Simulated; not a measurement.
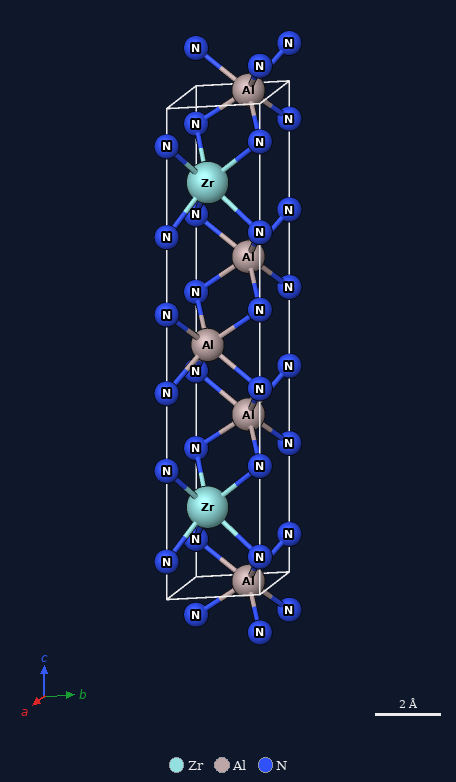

Fig. 1: The structure (ball-and-stick view of the cell of the calculation, seen slightly off an axis; bonded neighbours outside the cell are drawn too).

Single-point calculation of ZrAl$_{2}$N$_{3}$

System: ZrAl$_{2}$N$_{3}$ (P-6m2, 12 atoms in the cell).
Method: DFT PBE, scalar-relativistic, plane waves, PAW, spin-polarised.

The structure was made by a generator, so it may or may not be a known phase.

What the program printed:
```
Engine: dft, x86_64-unknown-linux-gnu
Pseudopotentials: kind: paw
Pseudopotential: Zr, paw, valence charge 12, recommended cutoff 420 eV (normal), Zr.paw
Pseudopotential: Al, paw, valence charge 3, recommended cutoff 420 eV (normal), Al.paw
Pseudopotential: N, paw, valence charge 5, recommended cutoff 420 eV (normal), N.paw
Functional definition: PBE
  parameter kappa = 0.804
  parameter beta = 0.06672455060314922
  exchange = pbe_x(kappa = kappa, mu = beta*pi^2/3)
  correlation = pbe_c(beta = beta)
Crystal: 12 atoms, lattice volume = 121.311 Å³
Basis set: ecut = 420 eV, 2297 PW (Γ), exchange–correlation on 40×40×216 points (8 copies of the dense FFT grid, shifted against one another)
Bands: 46, of which v1, the nominal top of the filled ones, is band 33 counted from 1 (32 counted from 0)
Symmetry: 12 space group operations
Space group: P-6m2 (ITA 187), of the structure as read, at distance tolerance 5.0e-5 Å
Magnetic group: BNS 187.209 (UNI 1439), of the structure as read, at distance tolerance 5.0e-5 Å
k-points: 7 of 36 (time reversal used)
Non-local potential: Zr, projectors of the file, l = 0: 3, l = 1: 2, l = 2: 2, l = 3: 2
Non-local potential: Al, projectors of the file, l = 0: 2, l = 1: 2, l = 2: 1
Non-local potential: N, projectors of the file, l = 0: 2, l = 1: 2, l = 2: 1
PAW form: soft (Blöchl's): semilocal exchange-correlation on the pseudo side does not see the compensation charge
PAW one-centre angular grid: Zr, 590 points (default); XC on 64 Gauss nodes
PAW one-centre angular grid: Al, 110 points (default); XC on 64 Gauss nodes
PAW one-centre angular grid: N, 110 points (default); XC on 64 Gauss nodes
Initial density: superposition of atomic densities (chi_scale 0.1, normalization cell, long waves of neutral atoms (reshape's long-wave potential 4.43 eV rms, cloud 2.46 Å wide))
Starting moments: Σ|m| = 2 μB on 2 of 12 sites
Initial wavefunctions: pseudopotential atomic-orbital guess
Functional: x = pbe(κ = 0.804, μ = 0.2195149727645171), c = pbe(β = 0.06672455060314922)
SCF iter   1: F=—  HF=-12838.960418 eV  |F-HF|=—  |Δ(HF+E_count)|=         —  Δρ=5.60e-2 (↑3.65e-2 ↓5.60e-2)  dr2=6.19e1  dr2_m=5.47e-1  M=0.233 μB ∫|m|=0.521 μB  β_m=0.30  ethr=3.10e-3  ⟨swp⟩=6.4  Hψ=2765  notcnv=0
preconditioner: auto → Kerker (q_TF=auto, 2.465 Å⁻¹)  [metal: Δε(μ)=0.026 eV  Ē_g=10.580 eV  σ=0.100 eV  W_gap=0.15  n_scr=18 (ndim 8)  ℏωp=23.8 eV  f_vac=0.000  D(μ)=3.72/eV (n_scr^D=10)]
spin=Collinear: Kerker preconditioning applied to the charge; magnetization (m = ρ↑ − ρ↓) channel mixes plain (no charge-response kernel on spin).
SCF iter   2: F=—  HF=-12836.034572 eV  |F-HF|=—  |Δ(HF+E_count)|=    2.93e0  Δρ=3.92e-2 (↑2.82e-2 ↓3.92e-2)  dr2=2.35e1  dr2_m=2.69e-1  M=0.283 μB ∫|m|=0.517 μB  β_m=0.30  ethr=3.10e-3  ⟨swp⟩=2.0  Hψ=1060  notcnv=0  defer=75
SCF iter   3: F=—  HF=-12832.724610 eV  |F-HF|=—  |Δ(HF+E_count)|=    3.31e0  Δρ=1.90e-2 (↑1.65e-2 ↓1.90e-2)  dr2=4.35e0  dr2_m=1.38e-1  M=0.337 μB ∫|m|=0.465 μB  β_m=0.30  ethr=3.10e-3  ⟨swp⟩=3.1  Hψ=1323  notcnv=0  defer=81
SCF iter   4: F=—  HF=-12832.246721 eV  |F-HF|=—  |Δ(HF+E_count)|=   4.78e-1  Δρ=1.44e-2 (↑1.44e-2 ↓1.26e-2)  dr2=1.09e0  dr2_m=6.97e-2  M=0.399 μB ∫|m|=0.453 μB  β_m=0.30  ethr=3.10e-3  ⟨swp⟩=2.9  Hψ=1037  notcnv=0  defer=81
SCF iter   5: F=—  HF=-12832.099353 eV  |F-HF|=—  |Δ(HF+E_count)|=   1.47e-1  Δρ=8.07e-3 (↑8.07e-3 ↓5.01e-3)  dr2=2.06e-1  dr2_m=3.43e-2  M=0.450 μB ∫|m|=0.475 μB  β_m=0.30  ethr=1.64e-3  ⟨swp⟩=3.1  Hψ=953  notcnv=0  defer=78
SCF iter   6: F=—  HF=-12832.084671 eV  |F-HF|=—  |Δ(HF+E_count)|=   1.47e-2  Δρ=5.45e-3 (↑5.45e-3 ↓3.76e-3)  dr2=1.41e-1  dr2_m=1.79e-2  M=0.449 μB ∫|m|=0.467 μB  β_m=0.30  ethr=3.12e-4  ⟨swp⟩=1.0  Hψ=704  notcnv=0  defer=78
SCF iter   7: F=—  HF=-12832.071248 eV  |F-HF|=—  |Δ(HF+E_count)|=   1.34e-2  Δρ=3.75e-3 (↑2.54e-3 ↓3.75e-3)  dr2=9.86e-2  dr2_m=9.41e-3  M=0.443 μB ∫|m|=0.458 μB  β_m=0.30  ethr=2.13e-4  ⟨swp⟩=2.1  Hψ=812  notcnv=0  defer=78
Mixer restart at iter 7: flushing history
spin-set hold released at iteration 7 (site moments contracting): the magnetisation degrees of freedom join the quasi-Newton model from the next iteration; the mixer history was flushed
SCF iter   8: F=—  HF=-12832.070999 eV  |F-HF|=—  |Δ(HF+E_count)|=   2.49e-4  Δρ=2.65e-3 (↑1.94e-3 ↓2.65e-3)  dr2=7.64e-2  dr2_m=4.97e-3  M=0.447 μB ∫|m|=0.457 μB  β_m=0.65  ethr=1.49e-4  ⟨swp⟩=1.0  Hψ=554  notcnv=0  defer=78
SCF iter   9: F=—  HF=-12832.067426 eV  |F-HF|=—  |Δ(HF+E_count)|=   3.57e-3  Δρ=6.13e-4 (↑6.04e-4 ↓6.13e-4)  dr2=3.30e-2  dr2_m=5.52e-5  M=0.463 μB ∫|m|=0.467 μB  β_m=0.67  ethr=1.16e-4  ⟨swp⟩=1.0  Hψ=554  notcnv=0  defer=78
SCF iter  10: F=—  HF=-12832.064514 eV  |F-HF|=—  |Δ(HF+E_count)|=   2.91e-3  Δρ=6.95e-4 (↑6.26e-4 ↓6.95e-4)  dr2=1.25e-2  dr2_m=3.85e-4  M=0.480 μB ∫|m|=0.484 μB  β_m=0.84  ethr=5.00e-5  ⟨swp⟩=1.0  Hψ=628  notcnv=0  defer=78
SCF iter  11: F=—  HF=-12832.063303 eV  |F-HF|=—  |Δ(HF+E_count)|=   1.21e-3  Δρ=2.72e-4 (↑2.72e-4 ↓1.77e-4)  dr2=5.43e-4  dr2_m=1.43e-5  M=0.506 μB ∫|m|=0.511 μB  β_m=0.80  ethr=1.89e-5  ⟨swp⟩=2.0  Hψ=707  notcnv=0  defer=82
SCF iter  12: F=—  HF=-12832.063258 eV  |F-HF|=—  |Δ(HF+E_count)|=   4.54e-5  Δρ=9.70e-5 (↑9.70e-5 ↓9.51e-5)  dr2=1.87e-4  dr2_m=2.92e-6  M=0.507 μB ∫|m|=0.512 μB  β_m=0.82  ethr=8.23e-7  ⟨swp⟩=2.0  Hψ=852  notcnv=0  defer=89
SCF iter  13: F=—  HF=-12832.063239 eV  |F-HF|=—  |Δ(HF+E_count)|=   1.84e-5  Δρ=2.58e-5 (↑2.58e-5 ↓2.55e-5)  dr2=2.61e-5  dr2_m=4.30e-8  M=0.508 μB ∫|m|=0.513 μB  β_m=0.91  ethr=2.84e-7  ⟨swp⟩=2.0  Hψ=766  notcnv=0  defer=89
SCF iter  14: F=—  HF=-12832.063209 eV  |F-HF|=—  |Δ(HF+E_count)|=   3.05e-5  Δρ=1.36e-5 (↑1.36e-5 ↓1.32e-5)  dr2=4.21e-6  dr2_m=8.35e-8  M=0.508 μB ∫|m|=0.514 μB  β_m=0.96  ethr=3.96e-8  ⟨swp⟩=2.5  Hψ=826  notcnv=0  defer=89
SCF iter  15: F=—  HF=-12832.063208 eV  |F-HF|=—  |Δ(HF+E_count)|=   3.13e-7  Δρ=1.31e-5 (↑1.23e-5 ↓1.31e-5)  dr2=8.04e-7  dr2_m=3.42e-9  M=0.508 μB ∫|m|=0.514 μB  β_m=0.77  ethr=6.39e-9  ⟨swp⟩=2.0  Hψ=761  notcnv=0  defer=89
iter 16 did not close the SCF: its close was put off for a magnetic moment that had not settled (scf_convergence_deferred on its scf_iter line)
SCF iter  16: F=-12832.063208 eV  HF=-12832.063208 eV  |F-HF|=1.65e-8  |Δ(HF+E_count)|=   1.76e-7  Δρ=2.02e-6 (↑2.02e-6 ↓1.79e-6)  dr2=2.34e-8  dr2_m=1.12e-9  M=0.508 μB ∫|m|=0.514 μB  β_m=0.89  ethr=1.52e-10  ⟨swp⟩=10.3  Hψ=3199  notcnv=0
SCF iter  17: F=-12832.063208 eV  HF=-12832.063208 eV  |F-HF|=2.45e-9  |Δ(HF+E_count)|=  9.62e-10  Δρ=7.31e-7 (↑7.31e-7 ↓7.06e-7)  dr2=3.02e-9  dr2_m=4.87e-11  M=0.508 μB ∫|m|=0.514 μB  ethr=3.55e-11  ⟨swp⟩=2.0  Hψ=1667  notcnv=0
SCF 1 converged in 17 iterations: F = -12832.063208 eV  dr2 = 3.02e-9
  greatest PAW one-centre occupation: 0.996 electrons in one spin orbital (limit 2), on the Zr atom at site 1 (counted from 0), in its partial waves of l = 0
```

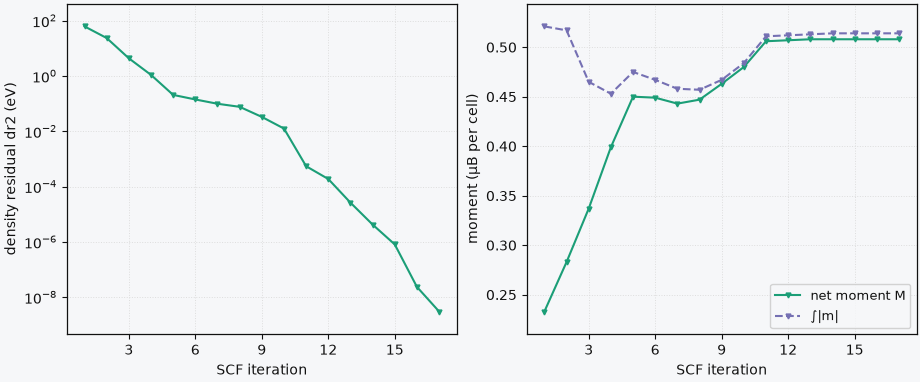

Fig. 2: Convergence of the self-consistent field: density residual dr2 and magnetic moment against the SCF iteration. The residual falls at every step. The net moment goes from 0.2 to 0.5 μB per cell.

```
SCF converged after 17 iterations
Magnetization: 0.5085 μB (33.2542 up, 32.7458 down)
Absolute magnetization: 0.5141 μB (∫|ρ↑−ρ↓|, with the PAW one-centre terms)
Spin contamination: 0.0020 ħ² per cell (⟨S²⟩ above its minimum at these occupations)
Per-site moments (μB) at R_I (Å): [(0.08533371342791361, 0.9299314998152097), (0.0853337134279137, 0.92993149981521), (0.0005583532106838306, 0.8691003512934226), (0.0007812670227424224, 0.8700216798016707), (0.0007812670227424122, 0.8700216798016707), (0.0008558129146464352, 0.880958748268506), (0.01076751414525868, 0.8691003512934226), (0.012392542131482052, 0.8700216798016707), (0.0015096113488013486, 0.880958748268506), (0.010767514145258636, 0.8691003512934228), (0.0015096113488012937, 0.8809587482685063), (0.012392542131481967, 0.8700216798016707)]
Free energy (F): -12832.063208 eV
Harris-Foulkes:  -12832.063208 eV  (|F-HF|=2.45e-9)
Internal energy: -12832.045145 eV  (E = F + TS)
E sigma→0 (E₀):  -12832.054177 eV
Entropy (-TS):   -0.018063 eV (-1.505 meV/atom)
Fermi energy:    13.676348 eV
--- Per-component energies (eV) ---
  E_band       = 40.788520
  E_kinetic    = 1574.495912
  E_local      = -3666.424101  (includes V_loc(G=0)·N_el)
  E_nonlocal   = 463.413699
  E_hartree    = 1465.460692
  E_xc         = -856.813795
  E_vxc        = -975.420941  (∫ρ·V_xc dr)
  E_paw        = -8537.765200  (= ΣΔE_a)
  E_vpaw       = -286.198004  (= ΣTr[D̂ρ^β])
  E_aug_tail   = 0.000605  (compensation charges beyond the density's cutoff)
  E_ewald      = -3274.412958
  E_smearing   = -0.018063  (= −TS)
  E_closure    = 0.000000  (closes the sum)
  Σ components = -12832.063208   (vs F -12832.063208, Δ=0.00e0)
--- Forces (eV/Å), atoms counted from 1 ---
  atom   1  Zr    -0.00000000     0.00000000    -0.02062638
  atom   2  Zr    -0.00000000     0.00000000     0.02062638
  atom   3  Al     0.00000000    -0.00000000     0.00000000
  atom   4  Al     0.00000000    -0.00000000     0.00943605
  atom   5  Al     0.00000000    -0.00000000    -0.00943605
  atom   6  Al    -0.00000000     0.00000000     0.00000000
  atom   7  N     -0.00000000    -0.00000000     0.02760043
  atom   8  N     -0.00000000     0.00000000     0.05021084
  atom   9  N      0.00000000    -0.00000000     0.01200961
  atom  10  N     -0.00000000     0.00000000    -0.02760043
  atom  11  N      0.00000000    -0.00000000    -0.01200961
  atom  12  N     -0.00000000     0.00000000    -0.05021084
  max |Σ_I F_I| component: 4.60e-16 eV/Å
--- Stress (GPa, compression-positive) ---
       -0.261264       0.000000      -0.000000
       -0.000000      -0.261264      -0.000000
       -0.000000      -0.000000       0.703140
  P = ⅓ Tr σ = 0.0602 GPa (0.602 kbar)
--- Band table (eV; the first three rows and the last of 14) ---
  k-point 0 ↑: bands = ["-35.0923", "-35.0923", "-13.5551", "-13.5451", "-12.4470", "-12.4470", "-12.4470", "-12.4470", "-3.8926", "-3.2341", "-3.1340", "-1.7438", "-1.7134", "-0.7256", "5.0418", "6.6018", "6.8761", "9.7597", "9.8102", "10.5265", "10.5265", "10.7768", "10.7768", "11.1156", "11.1156", "11.4983", "11.4983", "11.7886", "11.7886", "12.4031", "12.4031", "12.5156", "13.6484", "14.9974", "15.5416", "16.3328", "16.3328", "16.4604", "16.5468", "16.6381", "16.6381", "17.9193", "17.9193", "18.0877", "18.0877", "18.1525"]
  k-point 1 ↑: bands = ["-35.0321", "-35.0320", "-13.4428", "-13.4347", "-12.9004", "-12.8996", "-12.5387", "-12.5386", "-3.4731", "-2.8457", "-2.7368", "-1.5242", "-1.3186", "-0.6451", "5.4981", "6.7668", "7.1891", "8.8663", "9.1924", "9.4124", "9.7871", "9.9445", "10.4953", "10.6258", "10.6858", "10.7133", "10.7927", "10.8743", "11.1524", "11.4375", "12.0603", "12.5944", "13.5568", "14.1412", "15.5317", "16.4856", "16.6462", "16.6960", "16.9714", "17.2553", "17.4358", "18.0599", "18.3524", "18.4794", "18.6904", "19.0254"]
  k-point 2 ↑: bands = ["-34.9091", "-34.9090", "-13.7222", "-13.7209", "-13.2087", "-13.2045", "-12.7165", "-12.7165", "-2.4445", "-2.0389", "-1.8378", "-0.9697", "-0.5400", "-0.3648", "6.0840", "6.2644", "6.5654", "6.6642", "7.6260", "7.7954", "8.4169", "8.4803", "8.9840", "9.7728", "10.1082", "10.3124", "10.3987", "10.7734", "11.0426", "11.0593", "11.5935", "12.4982", "12.8904", "13.5562", "15.5515", "16.4163", "16.8724", "16.9193", "17.8097", "17.8794", "18.2864", "18.4558", "18.9270", "19.0481", "19.0524", "19.4672"]
  k-point 6 ↓: bands = ["-34.7292", "-34.7292", "-13.5924", "-13.5912", "-13.4006", "-13.4001", "-12.9294", "-12.9279", "-1.5344", "-1.2680", "-1.0784", "-0.2737", "-0.1032", "0.3797", "6.0232", "6.3440", "6.5060", "6.5674", "7.1600", "7.2188", "7.6046", "7.8039", "7.8574", "8.0954", "8.7123", "8.7412", "8.7977", "8.8310", "9.8725", "10.7533", "11.1678", "12.7544", "14.5291", "14.7125", "15.7160", "16.3930", "17.4068", "17.7672", "17.7759", "17.7983", "18.1694", "18.3870", "18.9769", "19.6474", "20.2014", "20.3717"]
--- Löwdin populations: 12 sites ---
  site symbol       q [e]    m [muB]
     0     Zr     11.2276     0.2135
     1     Zr     11.2276     0.2135
     2     Al      2.0346     0.0008
     3     Al      2.0075     0.0021
     4     Al      2.0075     0.0021
     5     Al      1.9777     0.0019
     6      N      5.7850     0.0132
     7      N      5.7906     0.0158
     8      N      5.9436     0.0014
     9      N      5.7850     0.0132
    10      N      5.9436     0.0014
    11      N      5.7906     0.0158
  spilling = 0.007258 (of n_electrons = 66.000000)
```

File populations.tsv:
```
# site	symbol	l	j	q_up	q_dn
# orbitals = lowdin
# n_electrons = 66.000000
# spilling = 0.007258
0	Zr	0_4S	-	0.948629	0.948095
0	Zr	0_5S	-	0.219941	0.206857
0	Zr	1_4P	-	2.981961	2.979268
0	Zr	2_4D	-	1.570024	1.372813
1	Zr	0_4S	-	0.948629	0.948095
1	Zr	0_5S	-	0.219941	0.206857
1	Zr	1_4P	-	2.981961	2.979268
1	Zr	2_4D	-	1.570024	1.372813
2	Al	0_3S	-	0.275628	0.274449
2	Al	1_3P	-	0.742056	0.742427
3	Al	0_3S	-	0.277673	0.276565
3	Al	1_3P	-	0.727159	0.726150
4	Al	0_3S	-	0.277673	0.276565
4	Al	1_3P	-	0.727159	0.726150
5	Al	0_3S	-	0.280181	0.278922
5	Al	1_3P	-	0.709637	0.708979
6	N	0_2S	-	0.736824	0.736361
6	N	1_2P	-	2.162279	2.149510
7	N	0_2S	-	0.739083	0.738368
7	N	1_2P	-	2.164119	2.149064
8	N	0_2S	-	0.752713	0.751350
8	N	1_2P	-	2.219807	2.219726
9	N	0_2S	-	0.736824	0.736361
9	N	1_2P	-	2.162279	2.149510
10	N	0_2S	-	0.752713	0.751350
10	N	1_2P	-	2.219807	2.219726
11	N	0_2S	-	0.739083	0.738368
11	N	1_2P	-	2.164119	2.149064
```

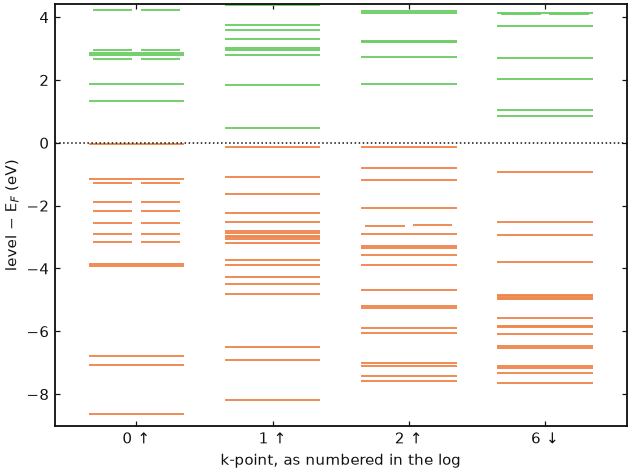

Fig. 3: Kohn–Sham levels near the Fermi level (dotted) at the few k-points that the log prints; levels within 0.02 eV of each other stand side by side. The system is metallic on the full mesh.

This output came from the following input.

The input:
```yaml
crystal:
  lattice:
    - [2.9752590688, 0.0, 0.0]
    - [-1.4876295344, 2.5766499364, 0.0]
    - [0.0, 0.0, 15.8241124633]
  atoms:
    - { symbol: Zr, position: [0.6666666667, 0.3333333333, 0.1693583534], spin: 1.0 }
    - { symbol: Zr, position: [0.6666666667, 0.3333333333, 0.8306416466], spin: 1.0 }
    - { symbol: Al, position: [0.3333333333, 0.6666666667, 0.0] }
    - { symbol: Al, position: [0.3333333333, 0.6666666667, 0.3393151161] }
    - { symbol: Al, position: [0.3333333333, 0.6666666667, 0.6606848839] }
    - { symbol: Al, position: [0.6666666667, 0.3333333333, 0.5] }
    - { symbol: "N", position: [0.0, 0.0, 0.9229038332] }
    - { symbol: "N", position: [0.0, 0.0, 0.2619754432] }
    - { symbol: "N", position: [0.0, 0.0, 0.5801928283] }
    - { symbol: "N", position: [0.0, 0.0, 0.0770961668] }
    - { symbol: "N", position: [0.0, 0.0, 0.4198071717] }
    - { symbol: "N", position: [0.0, 0.0, 0.7380245568] }
basis:
  ecutwfc: 420
kpoints:
  mp_grid: { grid: [6, 6, 1] }
hamiltonian:
  xc: pbe
scf:
  occupations: { method: gaussian, width: 0.1 }
  lower_state_search: "off"
output:
  forces: true
  stress: true
  eigenvalues: true
  populations: true
magnetization:
  spin_polarized: true
```

Launched with:
```bash
dft run input.yaml --threads 1 --pin off --max-ram 2560MiB --backend cpu --events-out ev --progress --plain --runs-dir out
```

Summary:

- outcome: converged
- space group (tolerance 0.01 Å): P-6m2 (187)
- electrons treated: 66
- free energy: −12832.0632 eV
- Fermi energy: 13.676 eV
- gap on the k-point mesh: none (metallic)
- net moment of the cell: 0.51 μB
- integrated absolute moment: 0.51 μB
- pressure: 0.06 GPa
- largest force (length of the vector): 0.050 eV/Å
- hardware: 1 thread of Intel Xeon @ 2.50GHz (Skylake/Cascade Lake), 64 GiB of memory available, shared host
- wall time: 13 s
- peak memory: 0.44 GiB
